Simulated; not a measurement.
# CH₅LiOSi: geometry relaxation

System: CH₅LiOSi.
Method: RKS PBE0-D4/def2-TZVP.

Figures and captions count atoms from 1; the log counts them from 0 in places.

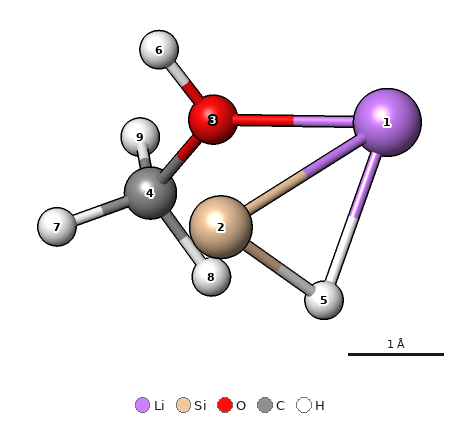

**Figure 1.** The starting structure (ball-and-stick view, seen at a tilt; atoms are numbered from 1 in the order of the input). Sticks mark near contacts. Bond lengths as drawn: C–H 1.11 Å, C–O 1.45 Å, H–Li 2.02 Å, H–O 0.98 Å, H–Si 1.60 Å, Li–O 2.05 Å and Li–Si 2.40 Å.

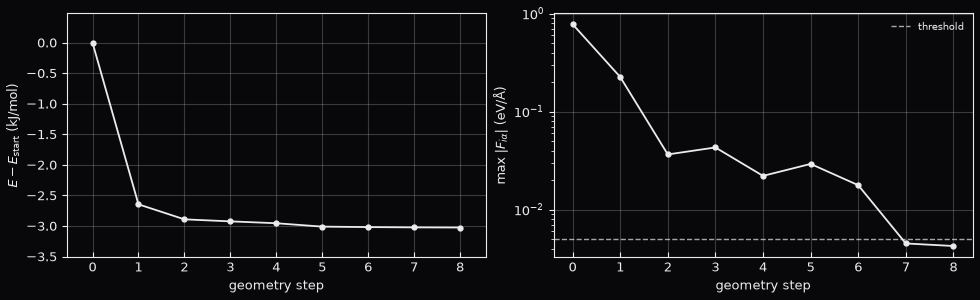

**Figure 2.** Progress of the relaxation, step by step (the first geometry is step 0 here and step 1 in the log).

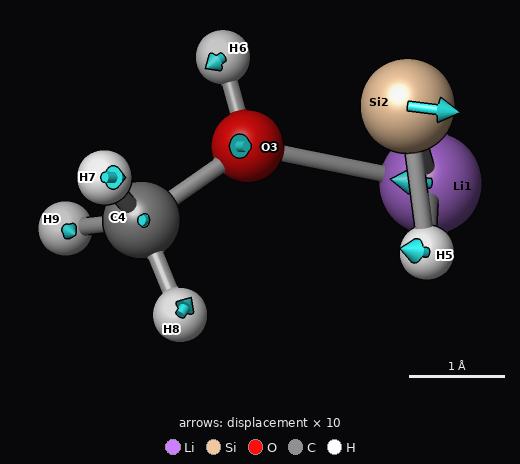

**Figure 3.** The starting structure with the displacements as teal arrows, magnified 10 times (ball-and-stick view, seen at a tilt). The two geometries are laid on each other by the best rigid fit. Over 8 geometry steps the energy falls by 3.02 kJ/mol. Largest force component: 0.78 eV/Å at the start, 0.0042 eV/Å at the end. Si2 moves most after the best rigid fit: 0.058 Å. Largest moves by element: Si 0.058 Å, Li 0.048 Å, H 0.038 Å, O 0.037 Å, C 0.013 Å. Among the contacts that change: Li1–O3 2.047 → 2.011 Å, Si2–H5 1.599 → 1.576 Å, Li1–Si2 2.405 → 2.382 Å, C4–H7 1.109 → 1.090 Å. Among the angles that change: Si2–Li1–O3 65.3° → 68.8°. (Atoms are counted from 1 in the order of the input.)

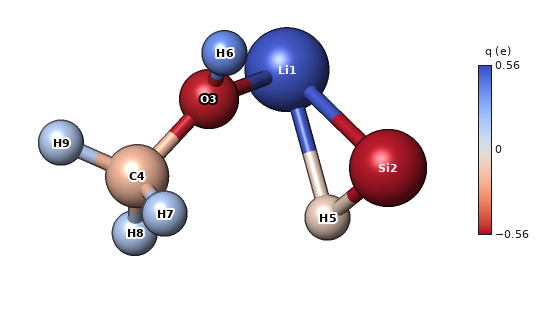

**Figure 4.** Mulliken charges, as the colour of each atom (ball-and-stick view, seen at a tilt; atoms are numbered from 1 in the order of the input). By element: Li +0.52, Si −0.54, O −0.53, C −0.17 and H −0.09 to +0.37 e.

These pictures come from the run below.

### The input
```yaml
crystal:
  periodic: [false, false, false]
  atoms:
    - {symbol: Li, position_ang: [-2.020372, 0.831829, -0.221501]}
    - {symbol: Si, position_ang: [0.035122, 1.936125, 0.359814]}
    - {symbol: O, position_ang: [-0.540121, -0.412118, 0.452022]}
    - {symbol: C, position_ang: [0.456747, -1.265693, -0.155676]}
    - {symbol: H, position_ang: [-0.391742, 1.582478, -1.140411]}
    - {symbol: H, position_ang: [-0.508233, -0.482164, 1.428389]}
    - {symbol: H, position_ang: [1.460949, -1.025990, 0.248033]}
    - {symbol: H, position_ang: [0.450927, -1.022498, -1.233917]}
    - {symbol: H, position_ang: [0.209602, -2.338510, -0.005689]}
basis:
  gaussian: {orbitals: def2-TZVP}
hamiltonian: {xc: pbe0, dispersion: d4}
relax: {f_tol: 0.005, max_steps: 200}
```

Launch command:
```bash
dft run in.yaml --threads 2 --pin off --events-out ev --progress --plain --max-ram 4352MiB
```

### Output
```
Functional definition: PBE0
  name "PBE0"
  cite "Adamo & Barone, J. Chem. Phys. 110, 6158 (1999) doi:10.1063/1.478522"
  cite "Perdew, Burke & Ernzerhof, Phys. Rev. Lett. 77, 3865 (1996) doi:10.1103/PhysRevLett.77.3865"
  parent pbe
  parameter a = 0.25
  parameter kappa = 0.804
  parameter beta = 0.06672455060314922
  exchange = (1 - a)*pbe_x(kappa = kappa, mu = beta*pi^2/3) + a*exact_x
  correlation = pbe_c(beta = beta)
948 factors; their error is unknown
mean field evaluation 1: about -11234.4706 eV, gradient 4.6e1 eV
mean field evaluation 2: about -11230.7231 eV, gradient 6.5e1 eV
mean field evaluation 4: about -11239.1649 eV, gradient 2.7e0 eV
mean field evaluation 8: about -11239.1854 eV, gradient 5.4e-2 eV
mean field evaluation 16: about -11239.2146 eV, gradient 3.9e-4 eV
mean field -11239.21456481 eV, -413.0335170434 hartree, gradient 3.8e-5 eV, S^2 0.000000; 0 other end points of the search recorded, 0 dependent functions left out
the calculation of the forces begins
reference -11239.21460365 eV, -413.0335184707 hartree; 18, 18 occupied and 125, 125 virtual orbitals, 948 factors
relax step   1: F+E_penalty+E_count = -11239.35471291 eV  Δ(F+E_penalty+E_count) = +0.000e0 eV  max|allowed force component| = 7.784e-1 eV/Å  Δτ_max = 0.0000 Å  (30 SCF iters, accepted)
these checks for a lower state are left out or cut short: starts, cluster_reference, orbital_swaps, neighbouring_geometries, increment
948 factors; their error is unknown
mean field -11239.24204242 eV, -413.0345268271 hartree, gradient 2.6e-5 eV, S^2 0.000000; 0 other end points of the search recorded, 0 dependent functions left out
the calculation of the forces begins
reference -11239.24208122 eV, -413.0345282528 hartree; 18, 18 occupied and 125, 125 virtual orbitals, 948 factors
relax step   2: F+E_penalty+E_count = -11239.38212973 eV  Δ(F+E_penalty+E_count) = -2.742e-2 eV  max|allowed force component| = 2.254e-1 eV/Å  Δτ_max = 0.0190 Å  (36 SCF iters, accepted)
these checks for a lower state are left out or cut short: starts, cluster_reference, orbital_swaps, neighbouring_geometries, increment
948 factors; their error is unknown
mean field evaluation 32: about -11239.2445 eV, gradient 2.5e-5 eV
mean field -11239.24452114 eV, -413.0346179184 hartree, gradient 2.5e-5 eV, S^2 0.000000; 0 other end points of the search recorded, 0 dependent functions left out
the calculation of the forces begins
reference -11239.24455991 eV, -413.0346193431 hartree; 18, 18 occupied and 125, 125 virtual orbitals, 948 factors
relax step   3: F+E_penalty+E_count = -11239.38467849 eV  Δ(F+E_penalty+E_count) = -2.549e-3 eV  max|allowed force component| = 3.648e-2 eV/Å  Δτ_max = 0.0192 Å  (37 SCF iters, accepted)
these checks for a lower state are left out or cut short: starts, cluster_reference, orbital_swaps, neighbouring_geometries, increment
948 factors; their error is unknown
mean field -11239.24501566 eV, -413.0346360917 hartree, gradient 2.5e-5 eV, S^2 0.000000; 0 other end points of the search recorded, 0 dependent functions left out
the calculation of the forces begins
reference -11239.24505444 eV, -413.0346375167 hartree; 18, 18 occupied and 125, 125 virtual orbitals, 948 factors
relax step   4: F+E_penalty+E_count = -11239.38502136 eV  Δ(F+E_penalty+E_count) = -3.429e-4 eV  max|allowed force component| = 4.299e-2 eV/Å  Δτ_max = 0.0144 Å  (36 SCF iters, accepted)
these checks for a lower state are left out or cut short: starts, cluster_reference, orbital_swaps, neighbouring_geometries, increment
948 factors; their error is unknown
mean field -11239.24538720 eV, -413.0346497453 hartree, gradient 1.8e-5 eV, S^2 0.000000; 0 other end points of the search recorded, 0 dependent functions left out
the calculation of the forces begins
reference -11239.24542597 eV, -413.0346511704 hartree; 18, 18 occupied and 125, 125 virtual orbitals, 948 factors
relax step   5: F+E_penalty+E_count = -11239.38533845 eV  Δ(F+E_penalty+E_count) = -3.171e-4 eV  max|allowed force component| = 2.204e-2 eV/Å  Δτ_max = 0.0050 Å  (38 SCF iters, accepted)
these checks for a lower state are left out or cut short: starts, cluster_reference, orbital_swaps, neighbouring_geometries, increment
948 factors; their error is unknown
mean field -11239.24624031 eV, -413.0346810967 hartree, gradient 2.2e-5 eV, S^2 0.000000; 0 other end points of the search recorded, 0 dependent functions left out
the calculation of the forces begins
reference -11239.24627909 eV, -413.0346825218 hartree; 18, 18 occupied and 125, 125 virtual orbitals, 948 factors
relax step   6: F+E_penalty+E_count = -11239.38591256 eV  Δ(F+E_penalty+E_count) = -5.741e-4 eV  max|allowed force component| = 2.919e-2 eV/Å  Δτ_max = 0.0233 Å  (34 SCF iters, accepted)
these checks for a lower state are left out or cut short: starts, cluster_reference, orbital_swaps, neighbouring_geometries, increment
948 factors; their error is unknown
mean field -11239.24648627 eV, -413.0346901357 hartree, gradient 2.6e-5 eV, S^2 0.000000; 0 other end points of the search recorded, 0 dependent functions left out
the calculation of the forces begins
reference -11239.24652505 eV, -413.0346915605 hartree; 18, 18 occupied and 125, 125 virtual orbitals, 948 factors
relax step   7: F+E_penalty+E_count = -11239.38599191 eV  Δ(F+E_penalty+E_count) = -7.936e-5 eV  max|allowed force component| = 1.771e-2 eV/Å  Δτ_max = 0.0093 Å  (36 SCF iters, accepted)
these checks for a lower state are left out or cut short: starts, cluster_reference, orbital_swaps, neighbouring_geometries, increment
948 factors; their error is unknown
mean field evaluation 64: about -11239.2464 eV, gradient 3.5e-1 eV
mean field -11239.24657023 eV, -413.0346932210 hartree, gradient 2.1e-5 eV, S^2 0.000000; 0 other end points of the search recorded, 0 dependent functions left out
the calculation of the forces begins
reference -11239.24660899 eV, -413.0346946454 hartree; 18, 18 occupied and 125, 125 virtual orbitals, 948 factors
relax step   8: F+E_penalty+E_count = -11239.38604045 eV  Δ(F+E_penalty+E_count) = -4.854e-5 eV  max|allowed force component| = 4.504e-3 eV/Å  Δτ_max = 0.0059 Å  (37 SCF iters, accepted)
these checks for a lower state are left out or cut short: starts, cluster_reference, orbital_swaps, neighbouring_geometries, increment
948 factors; their error is unknown
mean field -11239.24657038 eV, -413.0346932264 hartree, gradient 2.3e-5 eV, S^2 0.000000; 0 other end points of the search recorded, 0 dependent functions left out
the calculation of the forces begins
reference -11239.24660913 eV, -413.0346946504 hartree; 18, 18 occupied and 125, 125 virtual orbitals, 948 factors
relax step   9: F+E_penalty+E_count = -11239.38606287 eV  Δ(F+E_penalty+E_count) = -2.241e-5 eV  max|allowed force component| = 4.244e-3 eV/Å  Δτ_max = 0.0046 Å  (39 SCF iters, accepted)
948 factors; their error is unknown
mean field evaluation 96: about -11239.2466 eV, gradient 5.1e-3 eV
mean field -11239.24657038 eV, -413.0346932264 hartree, gradient 2.1e-5 eV, S^2 0.000000; 1 other end points of the search recorded, 0 dependent functions left out
the calculation of the forces begins
reference -11239.24660913 eV, -413.0346946504 hartree; 18, 18 occupied and 125, 125 virtual orbitals, 948 factors
Total energy: -11239.38610162 eV, -413.0398209049 hartree
Atom 0 at    -1.980688     0.806492    -0.211151 Å, force    -0.003136    -0.001919    -0.001123 eV/Å
Atom 1 at     0.013580     1.986942     0.341402 Å, force     0.001770     0.000685     0.001720 eV/Å
Atom 2 at    -0.556152    -0.444310     0.459532 Å, force     0.000048     0.004244    -0.004228 eV/Å
Atom 3 at     0.444266    -1.264251    -0.157249 Å, force    -0.002974     0.000580     0.001234 eV/Å
Atom 4 at    -0.356417     1.570795    -1.133227 Å, force     0.001045    -0.001364    -0.000514 eV/Å
Atom 5 at    -0.487433    -0.495152     1.418345 Å, force     0.001425    -0.001554     0.004040 eV/Å
Atom 6 at     1.427208    -1.019117     0.246070 Å, force     0.002197     0.001183     0.000151 eV/Å
Atom 7 at     0.433837    -1.014039    -1.216060 Å, force     0.000123     0.000979    -0.001416 eV/Å
Atom 8 at     0.214677    -2.323902    -0.016598 Å, force    -0.000498    -0.002835     0.000136 eV/Å
Dipole moment:    -0.531191    -1.299205    -0.144677 e Å
```

### Trajectory as extended XYZ (Å, eV, eV/Å), 9 frames, from step=1 to step=9
```
9
Properties=species:S:1:pos:R:3:forces:R:3 step=1 energy=-11239.35471
Li   -2.0204    0.8318   -0.2215    0.1009   0.0457   0.0254
Si    0.0351    1.9361    0.3598   -0.1478  -0.0682  -0.2447
O    -0.5401   -0.4121    0.4520    0.2736  -0.3238   0.5709
C     0.4567   -1.2657   -0.1557    0.1881  -0.0877  -0.1482
H    -0.3917    1.5825   -1.1404    0.0612   0.0425   0.2233
H    -0.5082   -0.4822    1.4284    0.0189   0.0308  -0.7784
H     1.4609   -1.0260    0.2480   -0.5589  -0.1064  -0.1711
H     0.4509   -1.0225   -1.2339   -0.0247  -0.0992   0.5620
H     0.2096   -2.3385   -0.0057    0.0886   0.5663  -0.0392
9
Properties=species:S:1:pos:R:3:forces:R:3 step=2 energy=-11239.38213
Li   -2.0069    0.8361   -0.2177    0.0093  -0.0112   0.0020
Si    0.0246    1.9353    0.3512   -0.0089   0.0169  -0.0605
O    -0.5375   -0.4212    0.4503    0.0682  -0.1113   0.1562
C     0.4565   -1.2657   -0.1564    0.0168   0.0178  -0.0178
H    -0.3906    1.5798   -1.1351    0.0191  -0.0005   0.0700
H    -0.4969   -0.4890    1.4147    0.0075   0.0110  -0.2254
H     1.4447   -1.0258    0.2506   -0.1511  -0.0409  -0.0621
H     0.4494   -1.0210   -1.2214    0.0076  -0.0433   0.1595
H     0.2096   -2.3251   -0.0051    0.0315   0.1615  -0.0218
9
Properties=species:S:1:pos:R:3:forces:R:3 step=3 energy=-11239.38468
Li   -2.0052    0.8339   -0.2181    0.0171  -0.0083   0.0060
Si    0.0258    1.9381    0.3518   -0.0085   0.0130  -0.0141
O    -0.5407   -0.4243    0.4482   -0.0021  -0.0277  -0.0089
C     0.4542   -1.2624   -0.1575   -0.0365   0.0292   0.0218
H    -0.3837    1.5649   -1.1251    0.0093   0.0155  -0.0058
H    -0.4934   -0.4873    1.4076    0.0028  -0.0077   0.0195
H     1.4370   -1.0203    0.2469    0.0153   0.0013   0.0029
H     0.4468   -1.0221   -1.2181    0.0042   0.0020  -0.0179
H     0.2121   -2.3170   -0.0046   -0.0017  -0.0174  -0.0035
9
Properties=species:S:1:pos:R:3:forces:R:3 step=4 energy=-11239.38502
Li   -2.0005    0.8302   -0.2163    0.0063  -0.0129   0.0063
Si    0.0246    1.9454    0.3445    0.0072   0.0308   0.0176
O    -0.5419   -0.4298    0.4536   -0.0225   0.0024  -0.0430
C     0.4530   -1.2634   -0.1558   -0.0257   0.0166   0.0156
H    -0.3828    1.5769   -1.1331    0.0020  -0.0212  -0.0042
H    -0.4930   -0.4956    1.4125    0.0061   0.0059   0.0279
H     1.4356   -1.0227    0.2491    0.0250   0.0013   0.0065
H     0.4458   -1.0187   -1.2151    0.0030   0.0040  -0.0255
H     0.2122   -2.3189   -0.0083   -0.0014  -0.0269  -0.0012
9
Properties=species:S:1:pos:R:3:forces:R:3 step=5 energy=-11239.38534
Li   -1.9980    0.8274   -0.2153    0.0076  -0.0097   0.0049
Si    0.0242    1.9504    0.3453    0.0014   0.0220   0.0080
O    -0.5442   -0.4313    0.4528   -0.0184  -0.0003  -0.0185
C     0.4518   -1.2636   -0.1562   -0.0112   0.0079   0.0059
H    -0.3802    1.5755   -1.1320    0.0039  -0.0127  -0.0013
H    -0.4930   -0.4942    1.4121    0.0040   0.0043   0.0127
H     1.4346   -1.0213    0.2486    0.0119  -0.0011   0.0024
H     0.4447   -1.0195   -1.2160    0.0014   0.0020  -0.0125
H     0.2130   -2.3199   -0.0084   -0.0006  -0.0125  -0.0017
9
Properties=species:S:1:pos:R:3:forces:R:3 step=6 energy=-11239.38591
Li   -1.9848    0.8134   -0.2103    0.0015   0.0028  -0.0021
Si    0.0212    1.9735    0.3442   -0.0084   0.0022  -0.0073
O    -0.5535   -0.4396    0.4532   -0.0060  -0.0018   0.0292
C     0.4466   -1.2643   -0.1568    0.0233  -0.0172  -0.0174
H    -0.3688    1.5745   -1.1309    0.0058   0.0019   0.0043
H    -0.4921   -0.4929    1.4128   -0.0011   0.0020  -0.0122
H     1.4293   -1.0177    0.2472   -0.0091  -0.0025  -0.0016
H     0.4393   -1.0201   -1.2173   -0.0042   0.0016   0.0070
H     0.2158   -2.3234   -0.0111   -0.0019   0.0108   0.0002
9
Properties=species:S:1:pos:R:3:forces:R:3 step=7 energy=-11239.38599
Li   -1.9826    0.8116   -0.2103    0.0017  -0.0010  -0.0008
Si    0.0180    1.9822    0.3432   -0.0055  -0.0027  -0.0045
O    -0.5549   -0.4427    0.4548   -0.0050   0.0030   0.0177
C     0.4458   -1.2655   -0.1569    0.0144  -0.0085  -0.0107
H    -0.3655    1.5752   -1.1312    0.0050   0.0021   0.0016
H    -0.4904   -0.4938    1.4142   -0.0004   0.0006  -0.0068
H     1.4284   -1.0188    0.2469   -0.0046  -0.0014  -0.0005
H     0.4379   -1.0198   -1.2170   -0.0038   0.0019   0.0035
H     0.2161   -2.3249   -0.0126   -0.0019   0.0061   0.0005
9
Properties=species:S:1:pos:R:3:forces:R:3 step=8 energy=-11239.38604
Li   -1.9800    0.8075   -0.2101   -0.0034  -0.0005  -0.0020
Si    0.0154    1.9868    0.3417   -0.0006  -0.0001   0.0003
O    -0.5564   -0.4445    0.4576   -0.0003   0.0039   0.0034
C     0.4446   -1.2649   -0.1571    0.0045  -0.0044  -0.0045
H    -0.3600    1.5736   -1.1326    0.0025  -0.0011   0.0004
H    -0.4888   -0.4948    1.4166    0.0009  -0.0005   0.0012
H     1.4273   -1.0190    0.2466   -0.0003   0.0009   0.0003
H     0.4353   -1.0166   -1.2164   -0.0018   0.0019   0.0004
H     0.2155   -2.3246   -0.0152   -0.0015  -0.0001   0.0006
9
Properties=species:S:1:pos:R:3:forces:R:3 step=9 energy=-11239.38606
Li   -1.9807    0.8065   -0.2112   -0.0031  -0.0019  -0.0011
Si    0.0136    1.9869    0.3414    0.0018   0.0007   0.0017
O    -0.5562   -0.4443    0.4595    0.0000   0.0042  -0.0042
C     0.4443   -1.2643   -0.1572   -0.0030   0.0006   0.0012
H    -0.3564    1.5708   -1.1332    0.0010  -0.0014  -0.0005
H    -0.4874   -0.4952    1.4183    0.0014  -0.0016   0.0040
H     1.4272   -1.0191    0.2461    0.0022   0.0012   0.0002
H     0.4338   -1.0140   -1.2161    0.0001   0.0010  -0.0014
H     0.2147   -2.3239   -0.0166   -0.0005  -0.0028   0.0001
```

### Summary

| quantity | value |
| --- | --- |
| outcome | converged |
| total energy | −11239.3861 eV |
| mean-field energy | −11239.2466 eV |
| dispersion energy | −0.1395 eV |
| SCF solution under orbital rotations | stable |
| largest force (length of the vector) at the end | 0.006 eV/Å |
| dipole moment | 6.78 D |
| hardware | 2 threads of Arm Neoverse V2, 23 GiB of memory available, shared host |
| wall time | 28 s (CPU time 53 s) |
| peak memory | 0.27 GiB |
